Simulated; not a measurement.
# Atoms in LiBr

LiBr (space group P6₃mc, No. 186); a = 4.043 Å and c = 6.493 Å. Cell and atoms were relaxed with LDA.

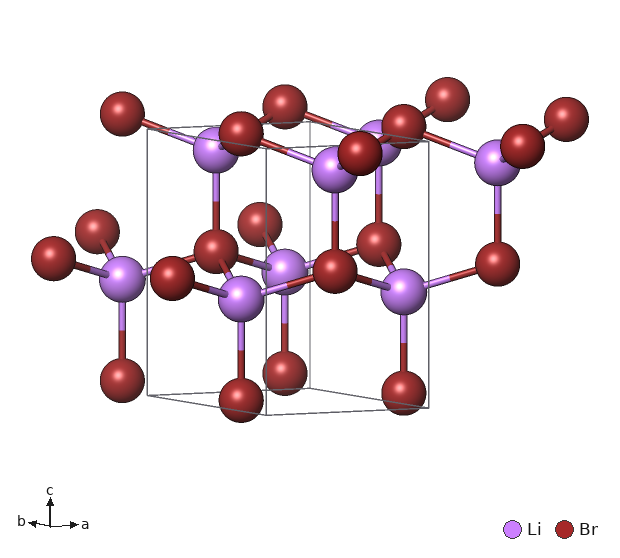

The frame is the conventional cell. Atoms beyond the cell are drawn where they complete the neighbours of those inside.

## Questions

1. By how many Br atoms is Li surrounded, and in which shape?
2. And seen from Br: to which atoms is it bound?
3. Which formula do these two numbers give?

## Answers

1. Four Br, at the corners of a tetrahedron, 2.46–2.47 Å away.
2. To four Li.
3. Each Li has 4 bonds to Br and each Br has 4 to Li, so there is 4/4 = 1 Br for each Li: LiBr.

LiBr normally takes another structure (Fm3̄m).

Run time: 4.4 s on 4 threads of Arm Neoverse V1, shared host (cell relaxation, LDA, LiBr, 4 atoms, k-mesh 6×6×4, cutoff 420 eV).
